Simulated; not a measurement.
**Pt_Al in AlN (P6_3mc), charge −1**

How does the lattice of AlN (P6_3mc) respond to Pt_Al at charge −1, and which states lie at the filling edge? The model is a cell of 72 host atoms with 1 Al taken out and 1 Pt put in.

Program: an electronic-structure code. Level of theory: plane-wave PAW DFT, r2SCAN; relaxation and single points of a defect supercell at fixed charge in a uniform background. Results are calculated unless marked as measured.

## Step 1: Starting point

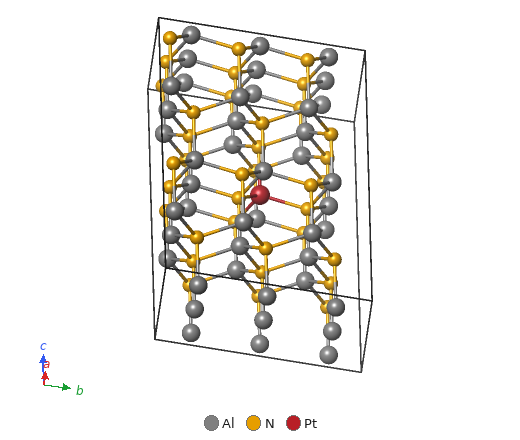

The starting structure, seen from a free direction (aluminium grey, nitrogen orange, platinum red). Some periodic images of atoms are drawn too.

The cell holds 72 atoms: 35 Al, 36 N and 1 Pt. Its edges and angles: a = 9.320 Å, b = 9.320 Å, c = 9.956 Å, α = 90.0°, β = 90.0°, γ = 120.0°. It derives from AlN (space group P6_3mc). Nearest the centre at fractional (0.444, 0.556, 0.500): Pt34 at 0.00 Å, N11 at 1.89 Å, N43 at 1.89 Å, N35 at 1.89 Å, N40 at 1.90 Å, Al9 at 3.07 Å, Al13 at 3.07 Å, Al41 at 3.07 Å. The cell carries charge −1.

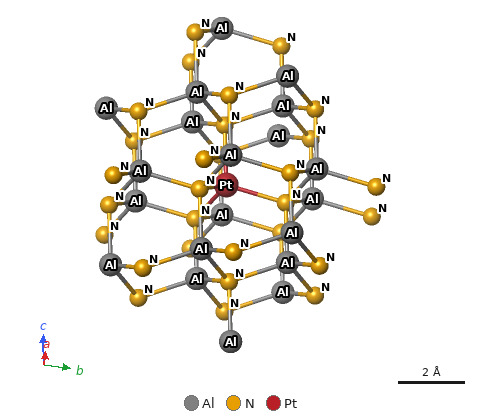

The atoms within 5 Å of the centre.

Coordinates:

```xyz
72
Lattice="9.3196 0.0000 0.0000 -4.6598 8.0710 0.0000 0.0000 0.0000 9.9565" Properties=species:S:1:pos:R:3 pbc="T T T"
Al    1.5533    0.8968    2.4852
Al    0.0000    1.7936    4.9743
N     1.5533    0.8968    4.3848
N     0.0000    1.7936    1.8957
Al    1.5533    0.8968    7.4634
Al    0.0000    1.7936    9.9525
N     1.5533    0.8968    9.3631
N     0.0000    1.7936    6.8739
Al    0.0000    3.5871    2.4852
Al   -1.5533    4.4839    4.9743
N     0.0000    3.5871    4.3848
N    -1.5533    4.4839    1.8957
Al    0.0000    3.5871    7.4634
Al   -1.5533    4.4839    9.9525
N     0.0000    3.5871    9.3631
N    -1.5533    4.4839    6.8739
Al   -1.5533    6.2774    2.4852
Al   -3.1065    7.1742    4.9743
N    -1.5533    6.2774    4.3848
N    -3.1065    7.1742    1.8957
Al   -1.5533    6.2774    7.4634
Al   -3.1065    7.1742    9.9525
N    -1.5533    6.2774    9.3631
N    -3.1065    7.1742    6.8739
Al    4.6598    0.8968    2.4852
Al    3.1065    1.7936    4.9743
N     4.6598    0.8968    4.3848
N     3.1065    1.7936    1.8957
Al    4.6598    0.8968    7.4634
Al    3.1065    1.7936    9.9525
N     4.6598    0.8968    9.3631
N     3.1065    1.7936    6.8739
Al    3.1065    3.5871    2.4852
Pt    1.5533    4.4839    4.9743
N     3.1065    3.5871    4.3848
N     1.5533    4.4839    1.8957
Al    3.1065    3.5871    7.4634
Al    1.5533    4.4839    9.9525
N     3.1065    3.5871    9.3631
N     1.5533    4.4839    6.8739
Al    1.5533    6.2774    2.4852
Al    0.0000    7.1742    4.9743
N     1.5533    6.2774    4.3848
N     0.0000    7.1742    1.8957
Al    1.5533    6.2774    7.4634
Al    0.0000    7.1742    9.9525
N     1.5533    6.2774    9.3631
N     0.0000    7.1742    6.8739
Al    7.7663    0.8968    2.4852
Al    6.2130    1.7936    4.9743
N     7.7663    0.8968    4.3848
N     6.2130    1.7936    1.8957
Al    7.7663    0.8968    7.4634
Al    6.2130    1.7936    9.9525
N     7.7663    0.8968    9.3631
N     6.2130    1.7936    6.8739
Al    6.2130    3.5871    2.4852
Al    4.6598    4.4839    4.9743
N     6.2130    3.5871    4.3848
N     4.6598    4.4839    1.8957
Al    6.2130    3.5871    7.4634
Al    4.6598    4.4839    9.9525
N     6.2130    3.5871    9.3631
N     4.6598    4.4839    6.8739
Al    4.6598    6.2774    2.4852
Al    3.1065    7.1742    4.9743
N     4.6598    6.2774    4.3848
N     3.1065    7.1742    1.8957
Al    4.6598    6.2774    7.4634
Al    3.1065    7.1742    9.9525
N     4.6598    6.2774    9.3631
N     3.1065    7.1742    6.8739
```

The host's dielectric constants go in as inputs: (4.49, 4.49, 4.72) for the electrons alone, (8.15, 8.15, 9.65) with the ions, computed on the host (DFPT, PBEsol, on the r2SCAN cell), and a cell off the functional's own equilibrium shifts the ionic part.

The cell's shortest repeat is 9.3 Å.

The total moment is held at 2 μB.

## Step 2: Relaxing the atoms, r2SCAN

Random displacements of about 0.05 Å break the site symmetry at the start, so that the relaxation can reach a distorted minimum if there is one. Forces are taken at one point at (¼, ¼, ¼). The cell holds 1 electron more than the neutral one, with a uniform background that keeps it neutral on the whole. The moment is locked at 2 μB to get this spin state; other moments, where tried, are runs of their own.

The input, qm1_M2.relax/input.yaml:

```yaml
crystal:
  lattice:
    - [3.10652185, 3.0e-08, 0.0]
    - [-1.55326095, 2.69032682, 0.0]
    - [0.0, 0.0, 4.97823886]
  atoms:
    - { symbol: Al, position: [0.66666667, 0.33333333, 0.49920333] }
    - { symbol: Al, position: [0.33333333, 0.66666667, 0.99920333] }
    - { symbol: "N", position: [0.66666667, 0.33333333, 0.88079667] }
    - { symbol: "N", position: [0.33333333, 0.66666667, 0.38079667] }
  supercell: [3, 3, 2]
  defects: [{ substitution: { at: 33, symbol: Pt } }]
total_charge: -1
basis:
  ecutwfc: 500
  xc_grid: 2
hamiltonian:
  xc: r2scan
  pseudopotentials: { kind: paw, paw: { folder: soft_1 } }
kpoints:
  mp_grid: { grid: [1, 1, 1], shift: [0.25, 0.25, 0.25] }
magnetization:
  spin_polarized: true
  initial_magnetization: 2
  spin_locking: { lock_magnetization: hard }
scf:
  occupations: { method: fixed }
  max_iter: 100
output:
  forces: true
  charged_corrections: { epsilon: [4.49, 4.49, 4.72], static_epsilon: [8.15, 8.15, 9.65] }
relax:
  f_tol: 0.02
  max_steps: 80
  random_displacement: { amplitude: 0.05, seed: 7481 }
checkpoint:
  write: "../qm1_M2.relax.run"
  compress: false
  write_wavefunctions: true
  write_every: 100000
```

Launch:

```
dft run input.yaml --threads 4 --pin off --max-ram 7536MiB --backend cpu --events-out ev --progress --plain --runs-dir out
```

Numbers of over 12 decimals in the logs are rounded to 6 here.

Output:

```text
[... repeated set-up lines and file paths are left out, and long positions are rounded to six places ...]
Warning: This run holds its total moment fixed (magnetization.spin_locking.lock_magnetization: hard) and mixes its density by anderson or broyden (scf.mixing.algorithm, typed or taken by auto). [...]
Engine: dft, aarch64-unknown-linux-gnu
Pseudopotentials: kind: paw
Pseudopotential: Al, paw, valence charge 3, recommended cutoff 500 eV (meta_gga), soft_1/Al.paw
Pseudopotential: N, paw, valence charge 5, recommended cutoff 500 eV (meta_gga), soft_1/N.paw
Pseudopotential: Pt, paw, valence charge 18, recommended cutoff 500 eV (meta_gga), soft_1/Pt.paw
Functional definition: r2SCAN
  parameter k0 = 0.174
  parameter k1 = 0.065
  parameter a1 = 4.9479
  exchange = r2scan_x(k0 = k0, k1 = k1, a1 = a1)
  correlation = r2scan_c
Crystal: 72 atoms, lattice volume = 748.907 Å³
Basis set: ecut = 500 eV, 18913 PW (Γ), exchange–correlation on 144×144×150 points (8 copies of the dense FFT grid, shifted against one another)
Bands: 225, of which v1, the nominal top of the filled ones, is band 152 counted from 1 (151 counted from 0)
Symmetry: 1 space group operations
k-points: 1
Non-local potential: Al, projectors of the file, l = 0: 2, l = 1: 2, l = 2: 1
Non-local potential: N, projectors of the file, l = 0: 2, l = 1: 2, l = 2: 1
Non-local potential: Pt, projectors of the file, l = 0: 3, l = 1: 2, l = 2: 2, l = 3: 1
PAW form: soft (Blöchl's): semilocal exchange-correlation on the pseudo side does not see the compensation charge
PAW frozen core: Al, regenerated for the run's functional (the file was generated under x = pbe(κ = 0.804, μ = 0.219515), c = pbe(β = 0.066725))
PAW frozen core: N, regenerated for the run's functional (the file was generated under x = pbe(κ = 0.804, μ = 0.219515), c = pbe(β = 0.066725))
PAW frozen core: Pt, regenerated for the run's functional (the file was generated under x = pbe(κ = 0.804, μ = 0.219515), c = pbe(β = 0.066725))
PAW one-centre angular grid: Al, 302 points (default); XC on 160 Gauss nodes
PAW one-centre angular grid: N, 302 points (default); XC on 160 Gauss nodes
PAW one-centre angular grid: Pt, 590 points (default); XC on 160 Gauss nodes
Initial density: superposition of atomic densities (chi_scale 0.1, normalization cell, long waves kept (reshape's long-wave potential 0.04 eV rms))
Starting moments: Σ|m| = 2 μB on 72 of 72 sites
Initial wavefunctions: pseudopotential atomic-orbital guess
Functional: x = r2scan, c = r2scan; τ floored in thin density (d = 2e-4 eV/Å³)
SCF iter   1: F=—  HF=-45434.669932 eV  |F-HF|=—  |Δ(HF+E_count)|=         —  Δρ=6.81e-2 (↑6.43e-2 ↓6.81e-2)  dr2=1.59e2  dr2_τ=4.86e0  dr2_m=5.03e-1  M=2.000 μB ∫|m|=2.012 μB  β_m=1.20  ethr=3.10e-3  ⟨swp⟩=5.5  Hψ=1465  notcnv=0  defer=134
preconditioner: auto → Resta (q_TF=auto, 2.348 Å⁻¹)  ε∞=3.4  [insulator: Δε(μ)=0.084 eV  Ē_g=15.044 eV  n_scr=162 (ndim 8)  ℏωp=23.3 eV  f_vac=0.000  ε∞_Penn≈3.4]
spin=Collinear: Resta preconditioning applied to the charge; magnetization (m = ρ↑ − ρ↓) channel mixes plain (no charge-response kernel on spin).
SCF iter   2: F=—  HF=-45404.527003 eV  |F-HF|=—  |Δ(HF+E_count)|=    3.01e1  Δρ=3.46e-2 (↑3.46e-2 ↓3.42e-2)  dr2=4.28e1  dr2_τ=3.94e-1  dr2_m=7.36e-3  M=2.000 μB ∫|m|=2.097 μB  β_m=1.20  ethr=3.10e-3  ⟨swp⟩=3.0  Hψ=781  notcnv=0  defer=140  κ⁻¹=1.0e0(r=1)
SCF iter   3: F=—  HF=-45400.547017 eV  |F-HF|=—  |Δ(HF+E_count)|=    3.98e0  Δρ=1.77e-2 (↑1.76e-2 ↓1.77e-2)  dr2=5.98e0  dr2_τ=6.24e-2  dr2_m=3.24e-3  M=2.000 μB ∫|m|=2.130 μB  β_m=1.20  ethr=3.10e-3  ⟨swp⟩=2.0  Hψ=762  notcnv=0  defer=139  κ⁻¹=6.8e-2(r=2)
SCF iter   4: F=—  HF=-45401.214158 eV  |F-HF|=—  |Δ(HF+E_count)|=   6.67e-1  Δρ=1.16e-2 (↑1.16e-2 ↓1.15e-2)  dr2=2.02e0  dr2_τ=2.91e-2  dr2_m=8.34e-4  M=2.000 μB ∫|m|=2.133 μB  β_m=1.20  ethr=1.97e-3  ⟨swp⟩=2.0  Hψ=471  notcnv=0  defer=141  κ⁻¹=6.8e-3(r=3)
SCF iter   5: F=—  HF=-45401.404147 eV  |F-HF|=—  |Δ(HF+E_count)|=   1.90e-1  Δρ=2.10e-3 (↑1.93e-3 ↓2.10e-3)  dr2=8.00e-2  dr2_τ=1.42e-3  dr2_m=7.78e-4  M=2.000 μB ∫|m|=2.127 μB  β_m=1.20  ethr=6.63e-4  ⟨swp⟩=2.0  Hψ=324  notcnv=0  defer=141  κ⁻¹=3.6e-4(r=4)
SCF iter   6: F=—  HF=-45401.410834 eV  |F-HF|=—  |Δ(HF+E_count)|=   6.69e-3  Δρ=8.79e-4 (↑8.79e-4 ↓8.67e-4)  dr2=1.18e-2  dr2_τ=3.50e-4  dr2_m=3.32e-4  M=2.000 μB ∫|m|=2.127 μB  β_m=1.20  ethr=2.63e-5  ⟨swp⟩=2.5  Hψ=623  notcnv=0  defer=142  κ⁻¹=1.9e-4(r=5)
SCF iter   7: F=—  HF=-45401.413233 eV  |F-HF|=—  |Δ(HF+E_count)|=   2.40e-3  Δρ=6.33e-4 (↑6.31e-4 ↓6.33e-4)  dr2=5.84e-3  dr2_τ=1.01e-4  dr2_m=6.23e-6  M=2.000 μB ∫|m|=2.126 μB  β_m=1.20  ethr=3.87e-6  ⟨swp⟩=2.0  Hψ=473  notcnv=0  defer=142  κ⁻¹=1.7e-5(r=6)
SCF iter   8: F=—  HF=-45401.413503 eV  |F-HF|=—  |Δ(HF+E_count)|=   2.70e-4  Δρ=2.13e-4 (↑2.13e-4 ↓2.07e-4)  dr2=7.27e-4  dr2_τ=2.09e-5  dr2_m=2.09e-5  M=2.000 μB ∫|m|=2.126 μB  β_m=1.20  ethr=1.92e-6  ⟨swp⟩=2.5  Hψ=554  notcnv=0  defer=142  κ⁻¹=5.4e-6(r=7)
SCF iter   9: F=—  HF=-45401.413808 eV  |F-HF|=—  |Δ(HF+E_count)|=   3.05e-4  Δρ=8.79e-5 (↑7.13e-5 ↓8.79e-5)  dr2=1.24e-4  dr2_τ=1.83e-6  dr2_m=2.97e-6  M=2.000 μB ∫|m|=2.125 μB  β_m=1.20  ethr=2.39e-7  ⟨swp⟩=2.0  Hψ=621  notcnv=0  defer=142  κ⁻¹=8.5e-7(r=8)
SCF iter  10: F=—  HF=-45401.413804 eV  |F-HF|=—  |Δ(HF+E_count)|=   4.31e-6  Δρ=6.66e-5 (↑4.92e-5 ↓6.66e-5)  dr2=5.62e-5  dr2_τ=6.35e-7  dr2_m=1.12e-6  M=2.000 μB ∫|m|=2.125 μB  β_m=1.20  ethr=4.07e-8  ⟨swp⟩=2.0  Hψ=619  notcnv=0  defer=142  κ⁻¹=5.6e-7(r=8)
SCF iter  11: F=—  HF=-45401.413798 eV  |F-HF|=—  |Δ(HF+E_count)|=   6.04e-6  Δρ=3.50e-5 (↑3.31e-5 ↓3.50e-5)  dr2=1.61e-5  dr2_τ=1.93e-7  dr2_m=1.07e-7  M=2.000 μB ∫|m|=2.125 μB  β_m=1.20  ethr=1.85e-8  ⟨swp⟩=2.5  Hψ=620  notcnv=0  defer=142  κ⁻¹=9.9e-7(r=8)
SCF iter  12: F=-45401.413800 eV  HF=-45401.413800 eV  |F-HF|=3.06e-7  |Δ(HF+E_count)|=   1.94e-6  Δρ=1.58e-5 (↑1.58e-5 ↓1.10e-5)  dr2=2.20e-6  dr2_τ=5.57e-8  dr2_m=1.53e-7  M=2.000 μB ∫|m|=2.125 μB  ethr=3.29e-9  ⟨swp⟩=3.5  Hψ=1070  notcnv=0
SCF 1 converged in 12 iterations: F = -45401.413800 eV  dr2 = 2.20e-6
  greatest PAW one-centre occupation: 1.000 electrons in one spin orbital (limit 2), on the Pt atom at site 33 (counted from 0), in its partial waves of l = 0
relax step   1: F+E_penalty+E_count = -45401.41379997 eV  Δ(F+E_penalty+E_count) = +0.000e0 eV  max|allowed force component| = 8.499e0 eV/Å  Δτ_max = 0.0000 Å  (12 SCF iters, dr2 threshold 1.00e-5 eV, accepted)
[... the SCF cycles and remarks between the steps are left out from here to the last step ...]
[...]
SCF iter   3: F=—  HF=-45406.996065 eV  |F-HF|=—  |Δ(HF+E_count)|=   1.74e-5  Δρ=7.96e-5 (↑7.73e-5 ↓7.96e-5)  dr2=6.87e-5  dr2_τ=1.29e-6  dr2_m=1.83e-7  M=2.000 μB ∫|m|=2.144 μB  β_m=1.20  ethr=4.62e-8  ⟨swp⟩=2.0  Hψ=620  notcnv=0  defer=132  κ⁻¹=1.0e-2(r=2)
SCF iter   4: F=—  HF=-45406.995532 eV  |F-HF|=—  |Δ(HF+E_count)|=   5.32e-4  Δρ=2.53e-5 (↑2.53e-5 ↓2.43e-5)  dr2=6.30e-6  dr2_τ=2.04e-7  dr2_m=3.92e-7  M=2.000 μB ∫|m|=2.144 μB  β_m=1.20  ethr=2.26e-8  ⟨swp⟩=2.0  Hψ=622  notcnv=0  defer=132  κ⁻¹=1.9e-3(r=3)
SCF iter   5: F=—  HF=-45406.995535 eV  |F-HF|=—  |Δ(HF+E_count)|=   2.98e-6  Δρ=1.54e-5 (↑1.29e-5 ↓1.54e-5)  dr2=2.28e-6  dr2_τ=4.29e-8  dr2_m=5.66e-8  M=2.000 μB ∫|m|=2.144 μB  β_m=1.20  ethr=2.07e-9  ⟨swp⟩=2.0  Hψ=622  notcnv=0  defer=132  κ⁻¹=5.5e-4(r=4)
SCF iter   6: F=—  HF=-45406.995536 eV  |F-HF|=—  |Δ(HF+E_count)|=   5.25e-7  Δρ=8.20e-6 (↑8.20e-6 ↓8.08e-6)  dr2=7.22e-7  dr2_τ=1.41e-8  dr2_m=1.31e-8  M=2.000 μB ∫|m|=2.144 μB  β_m=1.20  ethr=7.49e-10  ⟨swp⟩=2.0  Hψ=622  notcnv=0  defer=132  κ⁻¹=1.2e-4(r=5)
SCF iter   7: F=—  HF=-45406.995536 eV  |F-HF|=—  |Δ(HF+E_count)|=   3.00e-7  Δρ=3.22e-6 (↑3.22e-6 ↓2.32e-6)  dr2=8.31e-8  dr2_τ=2.29e-9  dr2_m=4.70e-9  M=2.000 μB ∫|m|=2.144 μB  β_m=1.20  ethr=3.29e-11  ⟨swp⟩=2.0  Hψ=1384  notcnv=0  κ⁻¹=3.6e-5(r=6)
SCF iter   8: F=-45406.995536 eV  HF=-45406.995536 eV  |F-HF|=7.72e-9  |Δ(HF+E_count)|=   6.23e-8  Δρ=1.40e-6 (↑1.40e-6 ↓1.20e-6)  dr2=1.99e-8  dr2_τ=4.19e-10  dr2_m=1.40e-9  M=2.000 μB ∫|m|=2.144 μB  ethr=2.73e-11  ⟨swp⟩=3.5  Hψ=1067  notcnv=0
SCF 8 converged in 8 iterations: F = -45406.995536 eV  dr2 = 1.99e-8
relax step   8: F+E_penalty+E_count = -45406.99553623 eV  Δ(F+E_penalty+E_count) = -1.542e-4 eV  max|allowed force component| = 8.664e-3 eV/Å  Δτ_max = 0.0059 Å  (8 SCF iters, accepted)
NSCF: frozen V_eff on 1 k-points
the band table was solved once a step of the walk had ended and its energy, with any forces and stress, was formed, with the checks that follow a solve (2382 applications of the Hamiltonian). They found nothing against the state; [...]
iter 1 solved again at ethr=6.54e-12 eV; its pass at ethr=3.10e-3 eV (dr2=1.99e-8 eV) is discarded
SCF iter   1: F=—  HF=-45406.995536 eV  |F-HF|=—  |Δ(HF+E_count)|=         —  Δρ=1.40e-6 (↑1.40e-6 ↓1.21e-6)  dr2=1.99e-8  dr2_τ=4.20e-10  dr2_m=1.41e-9  M=2.000 μB ∫|m|=2.144 μB  β_m=1.20  ethr=6.54e-12  ⟨swp⟩=1.0  Hψ=1250  notcnv=0
SCF iter   2: F=-45406.995536 eV  HF=-45406.995536 eV  |F-HF|=3.56e-9  |Δ(HF+E_count)|=   7.79e-9  Δρ=8.87e-7 (↑8.87e-7 ↓8.58e-7)  dr2=1.02e-8  dr2_τ=1.73e-10  dr2_m=4.00e-10  M=2.000 μB ∫|m|=2.144 μB  ethr=6.54e-12  ⟨swp⟩=3.0  Hψ=1066  notcnv=0
SCF 9 converged in 2 iterations: F = -45406.995536 eV  dr2 = 1.02e-8
NSCF: frozen V_eff on 1 k-points
the band table was solved once a step of the walk had ended and its energy, with any forces and stress, was formed, with the checks that follow a solve (1627 applications of the Hamiltonian). They found nothing against the state; [...]
SCF converged after 2 iterations
Stability not checked: this state was not tested for a lower state beside it, because the mixer in use, unlike msr1, does not test its closes by its own steps (another_mixer; see scf.mixing.algorithm and scf.lower_state_search)
Magnetization: 2.0000 μB (153.0000 up, 151.0000 down)
Absolute magnetization: 2.1465 μB (∫|ρ↑−ρ↓|, with the PAW one-centre terms)
Spin contamination: 0.0063 ħ² per cell (⟨S²⟩ above its minimum at these occupations)
Per-site moments (μB) at R_I (Å): [(5.500948597350382e-5, 0.775475), (0.000803705, 0.743408), (0.000159536, 0.775736), [... 69 left out ...]
Free energy (F): -45406.995536 eV
Harris-Foulkes:  -45406.995536 eV  (|F-HF|=3.56e-9)
Internal energy: -45406.995536 eV  (E = F + TS)
E sigma→0 (E₀):  -45406.995536 eV
Fermi energy:    9.234301 (↑ 8.984090, ↓ 9.234301) eV
--- Per-component energies (eV) ---
  E_band       = 97.967050
  E_kinetic    = 6275.703365
  E_local      = -10867.539249  (includes V_loc(G=0)·N_el)
  E_nonlocal   = 1773.256894
  E_hartree    = 4207.420050
  E_xc         = -3662.495665
  E_vxc        = -4527.614831  (∫ρ·V_xc dr)
  E_paw        = -30817.151704  (= ΣΔE_a)
  E_vpaw       = -1216.523822  (= ΣTr[D̂ρ^β])
  E_aug_tail   = 0.001036  (compensation charges beyond the density's cutoff)
  E_vtau       = 245.843010  (kinetic-family band-sum trace: ∫τ·v_τ [+ j·A + Jᵃ·Aᵃ] dr)
  E_ewald      = -12312.790528
  E_core_change = -3.399733  (= ΣΔE_core)
  E_smearing   = -0.000000  (= −TS)
  E_closure    = 0.000000  (closes the sum)
  E_deformation_potential = -17.491798  (in the stress; not in F)
  Σ components = -45406.995536   (vs F -45406.995536, Δ=0.00e0)
--- Forces (eV/Å), atoms counted from 1 ---
  atom   1  Al     0.00032207     0.00060621     0.00073971
  atom   2  Al     0.00226788    -0.00006119     0.00161609
  [... 6 atoms left out ...]
  atom   9  Al     0.00189603    -0.00008432    -0.00125667
  [... 1 atom left out ...]
  atom  11  N     -0.00279586    -0.00106395    -0.00151586
  [... 1 atom left out ...]
  atom  13  Al     0.00047330     0.00025468    -0.00105583
  [... 20 atoms left out ...]
  atom  34  Pt     0.00007716    -0.00857135    -0.00411091
  atom  35  N     -0.00296287     0.00818886     0.00211811
  [... 1 atom left out ...]
  atom  37  Al     0.00054983    -0.00011510     0.00016419
  [... 2 atoms left out ...]
  atom  40  N      0.00125039     0.00339093     0.00141941
  atom  41  Al    -0.00007477    -0.00228208    -0.00052671
  [... 1 atom left out ...]
  atom  43  N      0.00382484    -0.00175738     0.00242343
  [... 1 atom left out ...]
  atom  45  Al     0.00008423     0.00015657     0.00136261
  [... 27 atoms left out ...]
  max |Σ_I F_I| component: 2.84e-2 eV/Å
--- Charged-cell corrections in eV (Makov–Payne, q = -1.000 e, ε = [8.150, 8.150, 9.650]) ---
  F (periodic)     = -45406.995536  (uncorrected; the corrections below are reported, never added to it)
  E_corr1          = +0.262777  (monopole, q²α_M/2ε̄L, of the cell on which ε is isotropic)
  F Makov-Payne    = -45406.732759  (F + E_corr1; no measured alignment; for a localised charge, not one spread in a band: unchecked)
  no potential alignment in this run, which stands beside a crystal: run the host's input off dft write-host-input, and read the two finished runs by dft place-levels (neither reads a slab, a wire or a sheet, whose cell leaves a vacuum)
--- Band table (eV) ---
  k-point 0 ↑: bands = ["-91.3253", "-45.2075", "-44.9237", "-44.8525", [... 217 left out ...] "18.1517", "18.2585", "18.3332", "18.4966"]
  k-point 0 ↓: bands = ["-90.6084", "-44.1636", "-44.0942", "-44.0715", [... 217 left out ...] "18.2052", "18.2987", "18.3782", "18.5453"]
--- Relaxed structure (8 steps of the walk, 8 accepted, 0 SCFs on fresh bases) ---
  F+E_penalty+E_count = -45406.99553623 eV   max|allowed force component| = 8.664e-3 eV/Å
  atoms:
    - { symbol: Al, position: [0.221198, 0.110155, 0.249201] }
    - { symbol: Al, position: [0.108331, 0.218439, 0.500405] }
    [... 6 atoms left out ...]
    - { symbol: Al, position: [0.218369, 0.441324, 0.246922] }
    [... 1 atom left out ...]
    - { symbol: N, position: [0.187378, 0.422944, 0.431052] }
    [... 1 atom left out ...]
    - { symbol: Al, position: [0.219542, 0.442058, 0.751110] }
    [... 20 atoms left out ...]
    - { symbol: Pt, position: [0.437928, 0.566352, 0.498737] }
    - { symbol: N, position: [0.563151, 0.434563, 0.432624] }
    [... 1 atom left out ...]
    - { symbol: Al, position: [0.555190, 0.442968, 0.751541] }
    [... 2 atoms left out ...]
    - { symbol: N, position: [0.443349, 0.554111, 0.716055] }
    - { symbol: Al, position: [0.557423, 0.780705, 0.246055] }
    [... 1 atom left out ...]
    - { symbol: N, position: [0.576834, 0.814241, 0.429796] }
    [... 1 atom left out ...]
    - { symbol: Al, position: [0.555984, 0.778297, 0.750808] }
    [... 27 atoms left out ...]
```

The job ended after 4.5 min (4 threads of Arm Neoverse V1, shared host; peak memory 2.8 GiB).

[end of part 1 of 2]

[Logs are printed without paths, hosts, clocks, repeated set-up lines and the standing remarks that a program may print on its own settings, such as how far it seeks lower states.]

[Hosts, paths, dates, database ids (printed as entryN), source tags and the programs' standing remarks are cut or masked in the printed files.]

[A defect's name tells the site on which it was built; relaxed atoms can leave that site.]

[For some hosts the program warned that the k-mesh of the response run may be too coarse for force constants and the static dielectric constant; such warnings are not shown here.]
